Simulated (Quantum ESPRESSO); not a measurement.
# HfO2 (Fm-3m): what a setting does to the phonons, part 2 of 4

Which settings are enough for the phonons of HfO2 (Fm-3m)?

Quantum ESPRESSO 7.5; DFT LDA, scalar-relativistic, plane waves, PseudoDojo norm-conserving pseudopotentials.

So far. Step 2 (A probe with smearing): A gap of 3.6 eV opens on this mesh, so the crystal is taken as an insulator; the start stands at -22 GPa. Step 4 (Ground state): The cell stands at -0.002 GPa, close enough for phonons. The relaxed cell has a = 4.962 Å (conventional setting).

## (5) Zone-centre response

At q = 0 one unit cell holds all displacements; symmetry groups them into irreducible representations that are solved one by one. The response to a field gives ε∞ and the Born charges, which polar modes need.

Contents of ph.in:

```
phonons
 &inputph
    prefix='x',
    outdir='./tmp',
    fildyn='g.dyn',
    tr2_ph=1.0d-18,
    epsil=.true.,
 /
0.000000000000 0.000000000000 0.000000000000
```

On the command line:

```
> OMP_NUM_THREADS=1 mpirun -n 8 ph.x -nk 8 -in ph.in > ph.out
```

What it wrote:

```text
[banners, grids, parts of the stress and lines that vanish by symmetry left out]
[banner, memory and clock lines left out]
Program PHONON v.7.5

     ./tmp/x.save/

     IMPORTANT: XC functional enforced from input :
     Exchange-correlation= PW
                           (   1   4   0   0   0   0   0)
     Any further DFT definition will be discarded
     Please, verify this is what you really want

     G-vector sticks info

     Reading collected, re-writing distributed wavefunctions in ./tmp/

     Number and degeneracy of irreps per q-point
       N         xq(1)         xq(2)         xq(3)   N irreps
       1   0.000000000   0.000000000   0.000000000       3
        3   3   3

     Calculation of q =    0.0000000   0.0000000   0.0000000

     phonons

     bravais-lattice index     =            2
     lattice parameter (alat)  =       9.3763  a.u.
     unit-cell volume          =     206.0782 (a.u.)^3
     number of atoms/cell      =            3
     number of atomic types    =            2
     kinetic-energy cut-off    =      92.0000  Ry
     charge density cut-off    =     368.0000  Ry
     convergence threshold     =      1.0E-18
     beta                      =       0.7000
     number of iterations used =            4
     Exchange-correlation= PW
                           (   1   4   0   0   0   0   0)

     celldm(1)=    9.37628  celldm(2)=    0.00000  celldm(3)=    0.00000
     celldm(4)=    0.00000  celldm(5)=    0.00000  celldm(6)=    0.00000

     crystal axes: (cart. coord. in units of alat)
               a(1) = ( -0.5000  0.0000  0.5000 )
               a(2) = (  0.0000  0.5000  0.5000 )
               a(3) = ( -0.5000  0.5000  0.0000 )

     reciprocal axes: (cart. coord. in units 2 pi/alat)
               b(1) = ( -1.0000 -1.0000  1.0000 )
               b(2) = (  1.0000  1.0000  1.0000 )
               b(3) = ( -1.0000  1.0000 -1.0000 )

     Atoms inside the unit cell:

     Cartesian axes

     site n.  atom      mass           positions (alat units)
        1  Hf    178.4900   tau(    1) = (    0.00000    0.00000    0.00000  )
        2  O      15.9990   tau(    2) = (   -0.75000    0.75000    0.75000  )
        3  O      15.9990   tau(    3) = (   -0.25000    0.25000    0.25000  )

     Computing dynamical matrix for
                    q = (   0.0000000   0.0000000   0.0000000 )

     49 Sym.Ops. (with q -> -q+G )

     G cutoff =  819.5009  (  24597 G-vectors)     FFT grid: ( 45, 45, 45)
     number of k points=    29
                       cart. coord. in units 2pi/alat
        k(    1) = (   0.0000000   0.0000000   0.0000000), wk =   0.0039062
        k(    2) = (  -0.1250000   0.1250000  -0.1250000), wk =   0.0312500
        k(    3) = (  -0.2500000   0.2500000  -0.2500000), wk =   0.0312500
        [... further k-points left out ...]

     PseudoPot. # 1 for Hf read from file:
     ./pseudo/Hf.upf
     Pseudo is Norm-conserving + core correction, Zval = 12.0
     Using radial grid of 1618 points,  8 beta functions with:
                l(1) =   0
                l(2) =   0
                l(3) =   1
                l(4) =   1
                l(5) =   2
                l(6) =   2
                l(7) =   3
                l(8) =   3

     PseudoPot. # 2 for O  read from file:
     ./pseudo/O.upf
     Pseudo is Norm-conserving + core correction, Zval =  6.0
     Using radial grid of  926 points,  5 beta functions with:
                l(1) =   0
                l(2) =   0
                l(3) =   1
                l(4) =   1
                l(5) =   2

     Mode symmetry, O_h (m-3m)  point group:

     Electric field:
     Dielectric constant
     Born effective charges as d Force / d E

     Atomic displacements:
     There are    3 irreducible representations

     Representation     1      3 modes -  To be done

     Representation     2      3 modes -  To be done

     Representation     3      3 modes -  To be done

     Alpha used in Ewald sum =   2.8000

     Electric Fields Calculation

      iter #   1   av.it.:   7.3
      thresh= 1.000E-02 alpha_mix =  0.700 |ddv_scf|^2 =  1.013E-08

      iter #   2   av.it.:  14.7
      thresh= 1.006E-05 alpha_mix =  0.700 |ddv_scf|^2 =  2.295E-10

      iter #   3   av.it.:  14.9
      thresh= 1.515E-06 alpha_mix =  0.700 |ddv_scf|^2 =  1.109E-11

      iter #   4   av.it.:  14.9
      thresh= 3.330E-07 alpha_mix =  0.700 |ddv_scf|^2 =  3.072E-13

      iter #   5   av.it.:  14.4
      thresh= 5.543E-08 alpha_mix =  0.700 |ddv_scf|^2 =  9.949E-15

      iter #   6   av.it.:  14.2
      thresh= 9.974E-09 alpha_mix =  0.700 |ddv_scf|^2 =  1.716E-17

      iter #   7   av.it.:  14.9
      thresh= 4.143E-10 alpha_mix =  0.700 |ddv_scf|^2 =  9.127E-19

     End of electric fields calculation

          Dielectric constant in cartesian axis

          (       5.228114848      -0.000000000      -0.000000000 )
          (      -0.000000000       5.228114848       0.000000000 )
          (      -0.000000000      -0.000000000       5.228114848 )

          Effective charges (d Force / dE) in cartesian axis without acoustic sum rule applied (asr)

           atom    1  Hf    Mean Z*:        5.54601
      Ex  (        5.54601        0.00000        0.00000 )
      Ey  (        0.00000        5.54601       -0.00000 )
      Ez  (        0.00000       -0.00000        5.54601 )
           atom    2  O     Mean Z*:       -2.77273
      Ex  (       -2.77273       -0.00000       -0.00000 )
      Ey  (       -0.00000       -2.77273       -0.00000 )
      Ez  (        0.00000       -0.00000       -2.77273 )
           atom    3  O     Mean Z*:       -2.77273
      Ex  (       -2.77273        0.00000        0.00000 )
      Ey  (        0.00000       -2.77273        0.00000 )
      Ez  (        0.00000        0.00000       -2.77273 )

          Effective charges Sum: Mean:        0.00054
              0.00054        0.00000        0.00000
              0.00000        0.00054        0.00000
              0.00000        0.00000        0.00054

          Effective charges (d Force / dE) in cartesian axis with asr applied:
           atom    1  Hf    Mean Z*:        5.54583
      E*x (        5.54583        0.00000       -0.00000 )
      E*y (        0.00000        5.54583       -0.00000 )
      E*z (       -0.00000       -0.00000        5.54583 )
           atom    2  O     Mean Z*:       -2.77291
      E*x (       -2.77291       -0.00000       -0.00000 )
      E*y (       -0.00000       -2.77291       -0.00000 )
      E*z (       -0.00000       -0.00000       -2.77291 )
           atom    3  O     Mean Z*:       -2.77291
      E*x (       -2.77291        0.00000        0.00000 )
      E*y (        0.00000       -2.77291        0.00000 )
      E*z (        0.00000        0.00000       -2.77291 )

     Representation #   1 modes #   1   2   3

     Self-consistent Calculation

      iter #   1   av.it.:   8.5
      thresh= 1.000E-02 alpha_mix =  0.700 |ddv_scf|^2 =  7.853E-07

      iter #   2   av.it.:  15.0
      thresh= 8.862E-05 alpha_mix =  0.700 |ddv_scf|^2 =  2.444E-08

      iter #   3   av.it.:  14.7
      thresh= 1.563E-05 alpha_mix =  0.700 |ddv_scf|^2 =  4.326E-11

      iter #   4   av.it.:  15.0
      thresh= 6.577E-07 alpha_mix =  0.700 |ddv_scf|^2 =  3.038E-13

      iter #   5   av.it.:  14.8
      thresh= 5.512E-08 alpha_mix =  0.700 |ddv_scf|^2 =  1.706E-15

      iter #   6   av.it.:  15.1
      thresh= 4.131E-09 alpha_mix =  0.700 |ddv_scf|^2 =  1.427E-17

      iter #   7   av.it.:  15.2
      thresh= 3.778E-10 alpha_mix =  0.700 |ddv_scf|^2 =  3.252E-19

     End of self-consistent calculation

     Convergence has been achieved

     Representation #   2 modes #   4   5   6

     Self-consistent Calculation

[...]
End of self-consistent calculation

     Convergence has been achieved

     Representation #   3 modes #   7   8   9

     Self-consistent Calculation

[...]
iter #   2   av.it.:  14.8
      thresh= 8.728E-05 alpha_mix =  0.700 |ddv_scf|^2 =  3.833E-08

      iter #   3   av.it.:  14.8
      thresh= 1.958E-05 alpha_mix =  0.700 |ddv_scf|^2 =  2.281E-10

      iter #   4   av.it.:  14.6
      thresh= 1.510E-06 alpha_mix =  0.700 |ddv_scf|^2 =  6.866E-13

      iter #   5   av.it.:  14.7
      thresh= 8.286E-08 alpha_mix =  0.700 |ddv_scf|^2 =  2.030E-14

      iter #   6   av.it.:  14.6
      thresh= 1.425E-08 alpha_mix =  0.700 |ddv_scf|^2 =  1.358E-16

      iter #   7   av.it.:  14.4
      thresh= 1.165E-09 alpha_mix =  0.700 |ddv_scf|^2 =  7.762E-18

      iter #   8   av.it.:  14.5
      thresh= 2.786E-10 alpha_mix =  0.700 |ddv_scf|^2 =  2.951E-20

     End of self-consistent calculation

     Convergence has been achieved

     Number of q in the star =    1
     List of q in the star:
          1   0.000000000   0.000000000   0.000000000

          Dielectric constant in cartesian axis

          (       5.228114848      -0.000000000      -0.000000000 )
          (      -0.000000000       5.228114848       0.000000000 )
          (      -0.000000000      -0.000000000       5.228114848 )

          Effective charges (d Force / dE) in cartesian axis without acoustic sum rule applied (asr)

           atom    1  Hf    Mean Z*:        5.54601
      Ex  (        5.54601        0.00000        0.00000 )
      Ey  (        0.00000        5.54601       -0.00000 )
      Ez  (        0.00000       -0.00000        5.54601 )
           atom    2  O     Mean Z*:       -2.77273
      Ex  (       -2.77273       -0.00000       -0.00000 )
      Ey  (       -0.00000       -2.77273       -0.00000 )
      Ez  (        0.00000       -0.00000       -2.77273 )
           atom    3  O     Mean Z*:       -2.77273
      Ex  (       -2.77273        0.00000        0.00000 )
      Ey  (        0.00000       -2.77273        0.00000 )
      Ez  (        0.00000        0.00000       -2.77273 )

          Effective charges Sum: Mean:        0.00054
              0.00054        0.00000        0.00000
              0.00000        0.00054        0.00000
              0.00000        0.00000        0.00054

          Effective charges (d Force / dE) in cartesian axis with asr applied:
           atom    1  Hf    Mean Z*:        5.54583
      E*x (        5.54583        0.00000       -0.00000 )
      E*y (        0.00000        5.54583       -0.00000 )
      E*z (       -0.00000       -0.00000        5.54583 )
           atom    2  O     Mean Z*:       -2.77291
      E*x (       -2.77291       -0.00000       -0.00000 )
      E*y (       -0.00000       -2.77291       -0.00000 )
      E*z (       -0.00000       -0.00000       -2.77291 )
           atom    3  O     Mean Z*:       -2.77291
      E*x (       -2.77291        0.00000        0.00000 )
      E*y (        0.00000       -2.77291        0.00000 )
      E*z (        0.00000        0.00000       -2.77291 )

     Diagonalizing the dynamical matrix

     q = (    0.000000000   0.000000000   0.000000000 )

 **************************************************************************
     freq (    1) =       0.031399 [THz] =       1.047363 [cm-1]
     freq (    2) =       0.031399 [THz] =       1.047363 [cm-1]
     freq (    3) =       0.031399 [THz] =       1.047363 [cm-1]
     freq (    4) =       7.758073 [THz] =     258.781468 [cm-1]
     freq (    5) =       7.758073 [THz] =     258.781468 [cm-1]
     freq (    6) =       7.758073 [THz] =     258.781468 [cm-1]
     freq (    7) =      18.334083 [THz] =     611.559184 [cm-1]
     freq (    8) =      18.334083 [THz] =     611.559184 [cm-1]
     freq (    9) =      18.334083 [THz] =     611.559184 [cm-1]
 **************************************************************************

     Mode symmetry, O_h (m-3m)  point group:

     freq (   1-   3) =          1.0  [cm-1]   --> T_1u G_15  G_4- I
     freq (   4-   6) =        258.8  [cm-1]   --> T_1u G_15  G_4- I
     freq (   7-   9) =        611.6  [cm-1]   --> T_2g G_25' G_5+ R
```

Wall time 2.6 min (8 MPI ranks of Arm Neoverse V1, shared host); 21 min of CPU time.

Numbers from this step:

* miss of the charge sum rule: 5.50e-4 e
* largest acoustic frequency at the zone centre before the sum rule: 1.05 cm⁻¹
* highest optical zone-centre mode (no LO-TO term): 611.6 cm⁻¹
* lowest optical zone-centre mode: 258.8 cm⁻¹
* mean high-frequency dielectric constant: 5.228
* largest Born charge in size (third of the trace): 5.546 e

Born charge (rows field, columns displacement), before the sum rule (e), principal values of the symmetric part by kind of site:

```
atom  atoms with these values    low  middle   high   mean
 Hf1                        1   5.55    5.55   5.55   5.55
  O2                        2  -2.77   -2.77  -2.77  -2.77
```

In full for Hf1:

```
5.55 0.00 0.00
0.00 5.55 0.00
0.00 0.00 5.55
```

High-frequency dielectric tensor:

```
5.23 0.00 0.00
0.00 5.23 0.00
0.00 0.00 5.23
```

The acoustic modes at Γ come out as far as 1.1 cm⁻¹ from zero, where they should vanish, a small numerical error; the Born charges miss their sum rule by 5.5e-4 e, which is good.

## (6) Zone-centre analysis

A rigid shift of the crystal must cost nothing, but grids and finite bases break this; the acoustic sum rule is imposed before the matrix is diagonalised again. With Born charges the intensities follow, and the static dielectric tensor.

Contents of dynmat.in:

```
 &input
    fildyn='g.dyn',
    asr='simple',
    fileig='dynmat.eig',
    lperm=.true.,
 /
```

On the command line:

```
> dynmat.x -in dynmat.in > dynmat.out
```

What it wrote:

```text
[banner, memory and clock lines left out]
Program DYNMAT v.7.5

     Reading Dynamical Matrix from file g.dyn
     ...Force constants read
     ...epsilon and Z* read
     A direction for q was not specified:TO-LO splitting will be absent

     Polarizability (A^3 units)
     multiply by 0.415046 for Clausius-Mossotti correction
        10.274776   -0.000000   -0.000000
        -0.000000   10.274776   -0.000000
        -0.000000    0.000000   10.274776

     IR activities are in (D/A)^2/amu units

# mode   [cm-1]    [THz]      IR
    1     -0.00   -0.0000    0.0000
    2     -0.00   -0.0000    0.0000
    3     -0.00   -0.0000    0.0000
    4    258.77    7.7578   26.1512
    5    258.77    7.7578   26.1512
    6    258.77    7.7578   26.1512
    7    611.55   18.3339    0.0000
    8    611.55   18.3339    0.0000
    9    611.55   18.3339    0.0000

Electronic dielectric permittivity tensor (relative, adimensional)
         5.228115   -0.000000   -0.000000
        -0.000000    5.228115   -0.000000
        -0.000000    0.000000    5.228115

 ... with zone-center polar mode contributions
        32.503916    0.000000   -0.000000
         0.000000   32.503916   -0.000000
        -0.000000   -0.000000   32.503916

[end of the log left out, with the tail of the file of modes that dynmat.x writes under the same name]
```

Elapsed: 0.45 s, on 1 thread.

Numbers from this step:

| Quantity | Value |
| --- | --- |
| highest optical zone-centre mode (no LO-TO term) | 611.5 cm⁻¹ |
| mean static dielectric constant | 32.50 |

Unit eigenvectors of the mass-weighted matrix after the sum rule; no LO-TO term. The modes at Γ (shares of kinetic energy by element, %):

```
mode  frequency (cm⁻¹)  symmetry  Hf %  O %
   1               0.0  acoustic    85   15
   2               0.0  acoustic    85   15
   3               0.0  acoustic    85   15
   4             258.8       T1u    15   85
   5             258.8       T1u    15   85
   6             258.8       T1u    15   85
   7             611.6       T2g     0  100
   8             611.6       T2g     0  100
   9             611.6       T2g     0  100
```

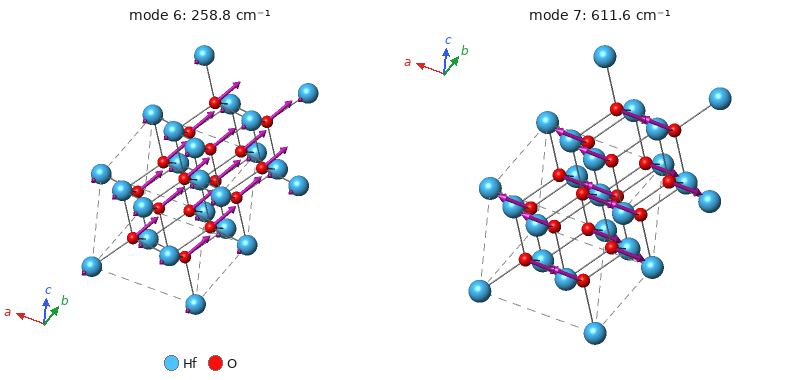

Displacement patterns of modes 6 and 7 at Γ; arrows are exaggerated. 1×2×1 conventional cells are drawn. Some periodic images of atoms are drawn too.

Degenerate modes summed, no LO-TO term. Infrared lines, with heights relative to the strongest:

```
position (cm⁻¹)  lines merged  label  IR intensity, relative
            259             3    T1u                     100
            612             3    T2g                     0.0
```

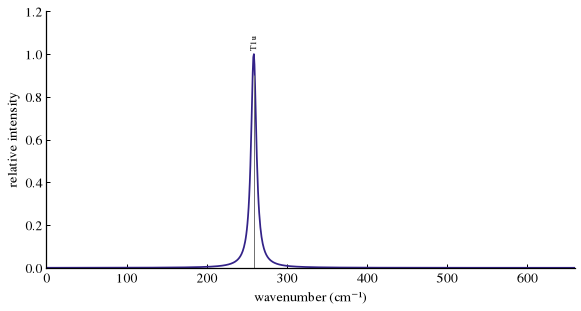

The infrared spectrum, broadened with Lorentzians of width 8 cm⁻¹; bars mark the lines.

Static dielectric tensor (ions relaxed, fixed cell):

```
32.50  0.00  0.00
 0.00 32.50  0.00
 0.00  0.00 32.50
```

The rule moves no optical mode by more than 0.1 cm⁻¹.

## (7) Modes along a direction of q (1 0 0)

A longitudinal polar mode sets up a macroscopic field that stiffens it; the term hangs on the direction from which q goes to zero.

Contents of dynmat.in:

```
 &input
    fildyn='g.dyn',
    asr='simple',
    fileig='dynmat.eig',
    q(1)=1.0,
    q(2)=0.0,
    q(3)=0.0,
 /
```

On the command line:

```
> dynmat.x -in dynmat.in > dynmat.out
```

What it wrote:

```text
[banner, memory and clock lines left out]
Program DYNMAT v.7.5

     Reading Dynamical Matrix from file g.dyn
     ...Force constants read
     ...epsilon and Z* read

     Polarizability (A^3 units)
     multiply by 0.415046 for Clausius-Mossotti correction
        10.274776   -0.000000   -0.000000
        -0.000000   10.274776   -0.000000
        -0.000000    0.000000   10.274776

     IR activities are in (D/A)^2/amu units

# mode   [cm-1]    [THz]      IR
    1     -0.00   -0.0000    0.0000
    2     -0.00   -0.0000    0.0000
    3      0.00    0.0000    0.0000
    4    258.77    7.7578   26.1512
    5    258.77    7.7578   26.1512
    6    611.55   18.3339    0.0000
    7    611.55   18.3339    0.0000
    8    611.55   18.3339    0.0000
    9    645.23   19.3434   26.1512

[end of the log left out, with the tail of the file of modes that dynmat.x writes under the same name]
```

It took 0.45 s on 1 thread.

This step gave:

```
highest mode moved by the LO-TO term : 645.2 cm⁻¹
```

Zone-centre frequencies as printed; negative means imaginary. Modes:

```
mode  frequency (cm⁻¹)
   1                 0
   2                 0
   3                 0
   4             258.8
   5             258.8
   6             611.5
   7             611.5
   8             611.5
   9             645.2
```

The field moves one mode, from 259 to 645 cm⁻¹; the others stay.

## (8) Self-consistent run for the response, k mesh 4×4×4

The response is a sum over the zone, so the k mesh is scanned at a fixed cell.

Contents of scf.in:

```
 &control
    calculation='scf',
    prefix='x',
    outdir='./tmp',
    pseudo_dir='./pseudo',
    tprnfor=.true.,
    tstress=.true.,
 /
 &system
    ibrav=2,
    celldm(1)=9.37628227,
    nat=3,
    ntyp=2,
    ecutwfc=92.0,
    occupations='fixed',
    nbnd=14,
 /
 &electrons
    conv_thr=1.0d-12,
    mixing_beta=0.7,
    electron_maxstep=100,
 /
ATOMIC_SPECIES
 Hf    178.4900  Hf.upf
 O      15.9990  O.upf
ATOMIC_POSITIONS crystal
 Hf     0.000000000   0.000000000   0.000000000
 O      0.750000000   0.750000000   0.750000000
 O      0.250000000   0.250000000   0.250000000
K_POINTS automatic
 4 4 4 0 0 0
```

On the command line:

```
> OMP_NUM_THREADS=1 mpirun -n 8 pw.x -nk 8 -in scf.in > scf.out
```

What it wrote:

```text
[banners, grids, parts of the stress and lines that vanish by symmetry left out]
[banner, memory and clock lines left out]
Program PWSCF v.7.5

[...]
kinetic-energy cutoff     =      92.0000  Ry
     charge density cutoff     =     368.0000  Ry
     scf convergence threshold =      1.0E-12
[...]
Exchange-correlation= SLA  PW   NOGX NOGC
                           (   1   4   0   0   0   0   0)
[...]
48 Sym. Ops., with inversion, found
[...]
number of k points=     8
[...]
End of self-consistent calculation
[...]
highest occupied, lowest unoccupied level (ev):    13.0533   16.8501
!    total energy              =    -179.42094752 Ry
[...]
convergence has been achieved in  19 iterations
[...]
atom    1 type  1   force =     0.00000000   -0.00000000    0.00000000
     atom    2 type  2   force =    -0.00000000   -0.00000000    0.00000000
     atom    3 type  2   force =     0.00000000    0.00000000    0.00000000
     Total force =     0.000000     Total SCF correction =     0.000000
[...]
total   stress  (Ry/bohr**3)                   (kbar)     P=       -0.04
[...]
XML data file, charge density, pseudopotentials, collected wavefunctions
```

Wall time 3.5 s (8 MPI ranks).

(Continued in part 3 of 4.)

[Host names and launcher messages were left out of these logs when they were recorded.]

[Logs are printed without paths, hosts, clocks, repeated set-up lines and the standing remarks that a program may print on its own settings, such as how far it seeks lower states.]

[Hosts, paths, dates, database ids (printed as entryN), source tags and the programs' standing remarks are cut or masked in the printed files.]
